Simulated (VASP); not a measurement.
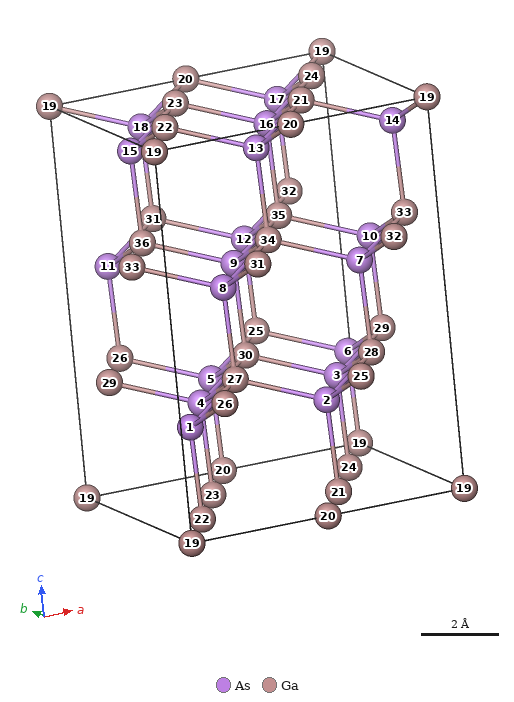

The structure as given in the input (ball-and-stick view of the reduced cell, seen slightly off an axis; atoms are numbered from 1 in the order of the input). An atom can appear more than once, as a periodic image.

Run report: GaAs, single-point calculation (part 1 of 3)

- system: GaAs (F-43m, 36 atoms in the cell)
- method: Kohn-Sham DFT of a periodic cell, LDA, VASP PAW LDA potentials, recommended, no spin polarisation (VASP 6.6.1)

The structure derives from an entry of the Crystallography Open Database. It belongs to a series of runs on one base structure; here: grid = ENCUT=650 dk=0.35 cell=3x3x2 ISMEAR=0 SIGMA=0.05 LREAL=Auto EDIFF=1e-06.

INCAR
```
SYSTEM = GaAs
PREC = Accurate
ENCUT = 650
EDIFF = 1E-6
ISMEAR = 0
SIGMA = 0.05
LREAL = Auto
LASPH = .TRUE.
NELM = 120
ALGO = Fast
ISIF = 2
LWAVE = .FALSE.
LCHARG = .FALSE.
NBANDS = 174
NCORE = 1
KPAR = 2
```

KPOINTS
```
regular mesh
0
G
  2 2 3
  0 0 0
```

POSCAR
```
GaAs
1.0
    0.0000000000      8.4805500000      8.4805500000
    8.4805500000      0.0000000000      8.4805500000
    5.6537000000      5.6537000000      0.0000000000
As Ga
18 18
Direct
    0.2500000000      0.2500000000      0.3750000000
    0.2500000000      0.2500000000      0.8750000000
    0.2500000000      0.5833333333      0.3750000000
    0.2500000000      0.5833333333      0.8750000000
    0.2500000000      0.9166666667      0.3750000000
    0.2500000000      0.9166666667      0.8750000000
    0.5833333333      0.2500000000      0.3750000000
    0.5833333333      0.2500000000      0.8750000000
    0.5833333333      0.5833333333      0.3750000000
    0.5833333333      0.5833333333      0.8750000000
    0.5833333333      0.9166666667      0.3750000000
    0.5833333333      0.9166666667      0.8750000000
    0.9166666667      0.2500000000      0.3750000000
    0.9166666667      0.2500000000      0.8750000000
    0.9166666667      0.5833333333      0.3750000000
    0.9166666667      0.5833333333      0.8750000000
    0.9166666667      0.9166666667      0.3750000000
    0.9166666667      0.9166666667      0.8750000000
    0.0000000000      0.0000000000      0.0000000000
    0.0000000000      0.0000000000      0.5000000000
    0.0000000000      0.3333333333      0.0000000000
    0.0000000000      0.3333333333      0.5000000000
    0.0000000000      0.6666666667      0.0000000000
    0.0000000000      0.6666666667      0.5000000000
    0.3333333333      0.0000000000      0.0000000000
    0.3333333333      0.0000000000      0.5000000000
    0.3333333333      0.3333333333      0.0000000000
    0.3333333333      0.3333333333      0.5000000000
    0.3333333333      0.6666666667      0.0000000000
    0.3333333333      0.6666666667      0.5000000000
    0.6666666667      0.0000000000      0.0000000000
    0.6666666667      0.0000000000      0.5000000000
    0.6666666667      0.3333333333      0.0000000000
    0.6666666667      0.3333333333      0.5000000000
    0.6666666667      0.6666666667      0.0000000000
    0.6666666667      0.6666666667      0.5000000000
```

Machine: 4 threads of AMD EPYC (Zen 5), 192 GiB of memory available, shared host.

Run as:
```bash
cat potpaw_LDA.64/As/POTCAR potpaw_LDA.64/Ga_d/POTCAR > POTCAR
mpirun -np 4 vasp_std > vasp.out
```

OSZICAR
```
N       E                     dE             d eps       ncg     rms          rms(c)
DAV:   1     0.491937363227E+04    0.49194E+04   -0.14882E+05  2206   0.304E+03
DAV:   2     0.113918044345E+04   -0.37802E+04   -0.37180E+04  2088   0.924E+02
DAV:   3    -0.183757185658E+02   -0.11576E+04   -0.11270E+04  2506   0.299E+02
DAV:   4    -0.163731688660E+03   -0.14536E+03   -0.14082E+03  2344   0.919E+01
DAV:   5    -0.176781526138E+03   -0.13050E+02   -0.12971E+02  2824   0.290E+01    0.132E+01
RMM:   6    -0.173638616406E+03    0.31429E+01   -0.81604E+00  2773   0.827E+00    0.739E+00
RMM:   7    -0.173030386886E+03    0.60823E+00   -0.69937E+00  2707   0.428E+00    0.169E+00
RMM:   8    -0.172975840406E+03    0.54546E-01   -0.75852E-01  2760   0.276E+00    0.747E-01
RMM:   9    -0.172978284921E+03   -0.24445E-02   -0.27840E-01  3086   0.121E+00    0.296E-01
RMM:  10    -0.172984829475E+03   -0.65446E-02   -0.84757E-02  2840   0.875E-01    0.208E-01
RMM:  11    -0.172987081959E+03   -0.22525E-02   -0.43416E-02  2719   0.461E-01    0.179E-01
RMM:  12    -0.172987191620E+03   -0.10966E-03   -0.15185E-02  3292   0.204E-01    0.518E-02
RMM:  13    -0.172987869417E+03   -0.67780E-03   -0.73179E-03  3370   0.874E-02    0.367E-02
RMM:  14    -0.172988194077E+03   -0.32466E-03   -0.32416E-03  2801   0.517E-02    0.152E-02
RMM:  15    -0.172988402066E+03   -0.20799E-03   -0.19908E-03  2864   0.298E-02    0.195E-02
RMM:  16    -0.172988506155E+03   -0.10409E-03   -0.11649E-03  2782   0.275E-02    0.667E-03
RMM:  17    -0.172988578126E+03   -0.71971E-04   -0.72063E-04  2100   0.133E-02    0.455E-03
RMM:  18    -0.172988622558E+03   -0.44432E-04   -0.44576E-04  1869   0.938E-03    0.413E-03
RMM:  19    -0.172988651114E+03   -0.28556E-04   -0.28592E-04  1728   0.703E-03    0.362E-03
RMM:  20    -0.172988669718E+03   -0.18604E-04   -0.18644E-04  1596   0.544E-03    0.141E-03
RMM:  21    -0.172988681733E+03   -0.12015E-04   -0.12031E-04  1538   0.400E-03    0.564E-04
RMM:  22    -0.172988689864E+03   -0.81315E-05   -0.81383E-05  1462   0.304E-03    0.219E-04
RMM:  23    -0.172988695150E+03   -0.52857E-05   -0.52956E-05  1381   0.246E-03    0.239E-04
RMM:  24    -0.172988698799E+03   -0.36488E-05   -0.36592E-05  1197   0.193E-03    0.492E-05
RMM:  25    -0.172988701192E+03   -0.23931E-05   -0.24029E-05   797   0.158E-03    0.365E-05
RMM:  26    -0.172988702870E+03   -0.16781E-05   -0.16836E-05   609   0.133E-03    0.321E-05
RMM:  27    -0.172988703977E+03   -0.11074E-05   -0.11122E-05   577   0.121E-03    0.519E-05
RMM:  28    -0.172988704760E+03   -0.78226E-06   -0.78519E-06   552   0.108E-03
   1 F= -.17298870E+03 E0= -.17298870E+03  d E =-.176181E-06
```

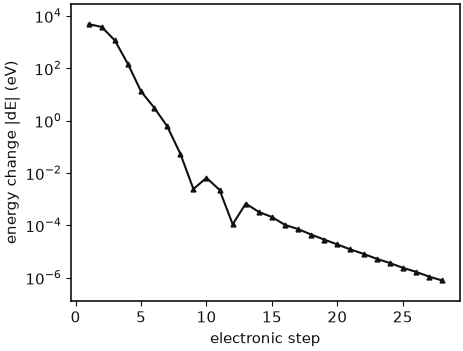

Convergence of the self-consistent field: energy change |dE| against the electronic step. It takes 28 electronic steps.

Parts of OUTCAR
```
SYSTEM = GaAs
   PREC = Accurate
   ENCUT = 650
   EDIFF = 1E-6
   ISMEAR = 0
   LREAL = Auto
   LASPH = .TRUE.
   NELM = 120
   ISIF = 2

 Found      6 irreducible k-points:

 Following reciprocal coordinates:
            Coordinates               Weight
  0.000000  0.000000  0.000000      1.000000
  0.500000  0.000000  0.000000      2.000000
  0.500000  0.500000  0.000000      1.000000
  0.000000  0.000000  0.333333      2.000000
  0.500000  0.000000  0.333333      4.000000
  0.500000  0.500000  0.333333      2.000000
   k-points           NKPTS =      6   k-points in BZ     NKDIM =      6   number of bands    NBANDS=    174
   number of dos      NEDOS =    301   number of ions     NIONS =     36
   total plane-waves  NPLWV = 700000
   dimension x,y,z NGX =   100 NGY =  100 NGZ =   70
   dimension x,y,z NGXF=   200 NGYF=  200 NGZF=  140
   ions per type =              18  18
   NGX,Y,Z   is equivalent  to a cutoff of  13.86, 13.86, 14.55 a.u.
   NGXF,Y,Z  is equivalent  to a cutoff of  27.72, 27.72, 29.11 a.u.
 SYSTEM =  GaAs
   PREC   = accura    normal or accurate (medium, high low for compatibility)
   ISTART =      0    job   : 0-new  1-cont  2-samecut
   ICHARG =      2    charge: 1-file 2-atom 10-const
   ISPIN  =      1    spin polarized calculation?
   LNONCOLLINEAR =      F non collinear calculations
   LSORBIT =      F    spin-orbit coupling
   LASPH  =      T    aspherical Exc in radial PAW
   ENCUT  =  650.0 eV  47.77 Ry    6.91 a.u.  24.93 24.93 16.62*2*pi/ulx,y,z
   NELM   =    120;   NELMIN=  2; NELMDL= -5     # of ELM steps
   EDIFF  = 0.1E-05   stopping-criterion for ELM
   LREAL  =      T    real-space projection
   EDIFFG = 0.1E-04   stopping-criterion for IOM
   NSW    =      0    number of steps for IOM
   IBRION =     -1    ionic relax: 0-MD 1-quasi-New 2-CG
   NFREE  =      0    steps in history (QN), initial steepest desc. (CG)
   ISIF   =      2    stress and relaxation
   ISYM   =      2    0-nonsym 1-usesym 2-fastsym
   POTIM  = 0.5000    time-step for ionic-motion
   TEBEG  =    0.0;   TEEND  =   0.0 temperature during run
   PSTRESS=    0.0 pullay stress
   NELECT =     324.0000    total number of electrons
   NUPDOWN=      -1.0000    fix difference up-down
   EMIN   =  10.00;   EMAX   =-10.00  energy-range for DOS
   EFERMI =   0.00;   METHOD = LEGACY
   ISMEAR =     0;   SIGMA  =   0.05  broadening in eV -4-tet -1-fermi 0-gaus
   EFERMI_NEDOS =   21; number of points for ismear=-14 and -15
   IALGO  =     68    algorithm
   IMIX   =      4    mixing-type and parameters
     AMIX     =   0.40;   BMIX     =  1.00
     AMIX_MAG =   1.60;   BMIX_MAG =  1.00
  volume/ion in A,a.u.               =      22.59       152.44
  Fermi-wavevector in a.u.,A,eV,Ry     =   1.204628  2.276417 19.743799  1.451128
  Thomas-Fermi vector in A             =   2.340347
   LORBIT       =      0    0 simple, 1 ext, 2 COOP (PROOUT), +10 PAW based schemes
   GGA     = CA    functional components
   LHFCALC =     F    Hartree Fock is set to
   AEXX    =    0.0000 exact exchange contribution
   IVDW    =     0    specifies the selected vdW correction
   LEPSILON=     F    determine dielectric tensor
   LRPA    =     F    only Hartree local field effects (RPA)
 non-spin polarized calculation
 RMM-DIIS sequential band-by-band and
 Gauss-broadening in eV      SIGMA  =   0.05
  energy-cutoff  :      650.00
  volume of cell :      813.23
 maximum number of plane-waves:     30662
 NGX is ok and might be reduce to   100
   NGX = 49   NGY = 49   NGZ = 33

 number of electron     324.0000021 magnetization

 Free energy of the ion-electron system (eV)
  ---------------------------------------------------
  ext. energy  EPLUGINS =         0.00000000
  ---------------------------------------------------
  free energy    TOTEN  =      -172.98870476 eV

  energy without entropy =     -172.98870458  energy(sigma->0) =     -172.98870467

 E-fermi :   3.9785     XC(G=0):  -9.9096     alpha+bet : -9.7709

 val. band max:        3.8106451377   @ k =   0.0000   0.0000   0.0000
 cond. band min:       4.1382848017   @ k =   0.0000   0.0000   0.0000
 fundamental gap:      0.3276396640
 Fermi energy:         3.9784817554

 k-point     1 :       0.0000    0.0000    0.0000
  band No.  band energies     occupation
      1     -11.2289      2.00000
      2     -11.2289      2.00000
      3     -11.2289      2.00000
      4     -11.2289      2.00000
      5     -11.2214      2.00000
      6     -11.2214      2.00000
      7     -11.2211      2.00000
      8     -11.2211      2.00000
      9     -11.2174      2.00000
     10     -11.2174      2.00000
     11     -11.2081      2.00000
     12     -11.2058      2.00000
     13     -11.2058      2.00000
     14     -11.1909      2.00000
     15     -11.1909      2.00000
     16     -11.1909      2.00000
     17     -11.1909      2.00000
     18     -11.1319      2.00000
     19     -11.1319      2.00000
     20     -11.1319      2.00000
     21     -11.1164      2.00000
     22     -11.1164      2.00000
     23     -11.1164      2.00000
     24     -11.1164      2.00000
     25     -11.1164      2.00000
     26     -11.1164      2.00000
     27     -11.1164      2.00000
     28     -11.1164      2.00000
     29     -11.1129      2.00000
     30     -11.1129      2.00000
     31     -11.1103      2.00000
     32     -11.1103      2.00000
     33     -11.1087      2.00000
     34     -11.1087      2.00000
     35     -11.1049      2.00000
     36     -11.1049      2.00000
     37     -11.1025      2.00000
     38     -11.1025      2.00000
     39     -11.0961      2.00000
     40     -11.0961      2.00000
     41     -11.0961      2.00000
     42     -11.0961      2.00000
     43     -11.0952      2.00000
     44     -11.0952      2.00000
     45     -11.0942      2.00000
     46     -11.0942      2.00000
     47     -11.0942      2.00000
     48     -11.0942      2.00000
     49     -11.0936      2.00000
     50     -11.0936      2.00000
     51     -11.0900      2.00000
     52     -11.0900      2.00000
     53     -11.0900      2.00000
     54     -11.0900      2.00000
     55     -11.0723      2.00000
     56     -11.0723      2.00000
     57     -11.0718      2.00000
     58     -11.0718      2.00000
     59     -11.0718      2.00000
     60     -11.0718      2.00000
     61     -11.0623      2.00000
     62     -11.0623      2.00000
     63     -11.0621      2.00000
     64     -11.0621      2.00000
     65     -11.0545      2.00000
     66     -11.0545      2.00000
     67     -11.0541      2.00000
     68     -11.0541      2.00000
     69     -11.0530      2.00000
     70     -11.0530      2.00000
     71     -11.0526      2.00000
     72     -11.0526      2.00000
     73     -11.0526      2.00000
     74     -11.0526      2.00000
     75     -11.0526      2.00000
     76     -11.0526      2.00000
     77     -11.0526      2.00000
     78     -11.0526      2.00000
     79     -11.0510      2.00000
     80     -11.0510      2.00000
     81     -11.0506      2.00000
     82     -11.0506      2.00000
     83     -11.0504      2.00000
     84     -11.0504      2.00000
     85     -11.0448      2.00000
     86     -11.0448      2.00000
     87     -11.0448      2.00000
     88     -11.0448      2.00000
     89     -11.0447      2.00000
     90     -11.0447      2.00000
     91      -8.9552      2.00000
     92      -7.8086      2.00000
     93      -7.8086      2.00000
     94      -7.8086      2.00000
     95      -7.8086      2.00000
     96      -7.3971      2.00000
     97      -7.3971      2.00000
     98      -7.2857      2.00000
     99      -7.2857      2.00000
    100      -7.1900      2.00000
    101      -6.7042      2.00000
    102      -6.7042      2.00000
    103      -6.7042      2.00000
    104      -6.7041      2.00000
    105      -6.6395      2.00000
    106      -6.6395      2.00000
    107      -6.6384      2.00000
    108      -6.6384      2.00000
    109      -2.8869      2.00000
    110      -2.7439      2.00000
    111      -2.7439      2.00000
    112      -2.7070      2.00000
    113      -2.7070      2.00000
    114      -2.6578      2.00000
    115      -2.6578      2.00000
    116      -2.6578      2.00000
    117      -2.6578      2.00000
    118      -2.2202      2.00000
    119      -2.2202      2.00000
    120      -1.6254      2.00000
    121      -1.6254      2.00000
    122      -1.6254      2.00000
    123      -1.6254      2.00000
    124      -1.6070      2.00000
    125      -1.6070      2.00000
    126      -0.1976      2.00000
    127      -0.1976      2.00000
    128       0.1142      2.00000
    129       0.1142      2.00000
    130       0.5070      2.00000
    131       0.5070      2.00000
    132       0.5070      2.00000
    133       0.5070      2.00000
    134       0.9398      2.00000
    135       0.9398      2.00000
    136       1.3307      2.00000
    137       1.3307      2.00000
    138       1.4174      2.00000
    139       1.4174      2.00000
    140       1.4174      2.00000
    141       1.4174      2.00000
    142       1.5708      2.00000
    143       1.5708      2.00000
    144       1.5708      2.00000
    145       1.5708      2.00000
    146       1.8428      2.00000
    147       1.8428      2.00000
    148       2.6018      2.00000
    149       2.6018      2.00000
    150       2.6626      2.00000
    151       2.6626      2.00000
    152       2.8779      2.00000
    153       2.8779      2.00000
    154       2.8779      2.00000
    155       2.8779      2.00000
    156       2.8779      2.00000
    157       2.8779      2.00000
    158       2.8779      2.00000
    159       2.8779      2.00000
    160       3.8106      2.00000
    161       3.8106      2.00000
    162       3.8106      2.00000
    163       4.1383      0.00001
    164       4.6688      0.00000
    165       4.8865      0.00000
    166       4.8866      0.00000
    167       4.8875      0.00000
    168       4.8947      0.00000
    169       5.2680      0.00000
    170       5.2725      0.00000
    171       5.5459      0.00000
    172       5.5501      0.00000
    173       5.5653      0.00000
    174       5.8939      0.00000

 k-point     2 :       0.5000    0.0000    0.0000
  band No.  band energies     occupation
      1     -11.2395      2.00000
      2     -11.2300      2.00000
      3     -11.2300      2.00000
      4     -11.2289      2.00000
      5     -11.2289      2.00000
      6     -11.2139      2.00000
      7     -11.2139      2.00000
      8     -11.2123      2.00000
      9     -11.2123      2.00000
     10     -11.2123      2.00000
     11     -11.2123      2.00000
     12     -11.2081      2.00000
     13     -11.2058      2.00000
     14     -11.2058      2.00000
     15     -11.1942      2.00000
     16     -11.1942      2.00000
     17     -11.1532      2.00000
     18     -11.1532      2.00000
     19     -11.1261      2.00000
     20     -11.1261      2.00000
     21     -11.1261      2.00000
     22     -11.1261      2.00000
     23     -11.1129      2.00000
     24     -11.1129      2.00000
     25     -11.1118      2.00000
     26     -11.1118      2.00000
     27     -11.1103      2.00000
     28     -11.1103      2.00000
     29     -11.1094      2.00000
     30     -11.1094      2.00000
     31     -11.1090      2.00000
     32     -11.1090      2.00000
     33     -11.1090      2.00000
     34     -11.1090      2.00000
     35     -11.1087      2.00000
     36     -11.1087      2.00000
     37     -11.1054      2.00000
     38     -11.1054      2.00000
     39     -11.1049      2.00000
     40     -11.1049      2.00000
     41     -11.1049      2.00000
     42     -11.1049      2.00000
     43     -11.0985      2.00000
     44     -11.0985      2.00000
     45     -11.0969      2.00000
     46     -11.0969      2.00000
     47     -11.0942      2.00000
     48     -11.0942      2.00000
     49     -11.0900      2.00000
     50     -11.0900      2.00000
     51     -11.0876      2.00000
     52     -11.0876      2.00000
     53     -11.0836      2.00000
     54     -11.0836      2.00000
     55     -11.0795      2.00000
     56     -11.0718      2.00000
     57     -11.0718      2.00000
     58     -11.0689      2.00000
     59     -11.0689      2.00000
     60     -11.0645      2.00000
     61     -11.0645      2.00000
     62     -11.0622      2.00000
     63     -11.0622      2.00000
     64     -11.0579      2.00000
     65     -11.0579      2.00000
     66     -11.0579      2.00000
     67     -11.0579      2.00000
     68     -11.0545      2.00000
     69     -11.0545      2.00000
     70     -11.0543      2.00000
     71     -11.0543      2.00000
     72     -11.0543      2.00000
     73     -11.0543      2.00000
     74     -11.0530      2.00000
     75     -11.0530      2.00000
```
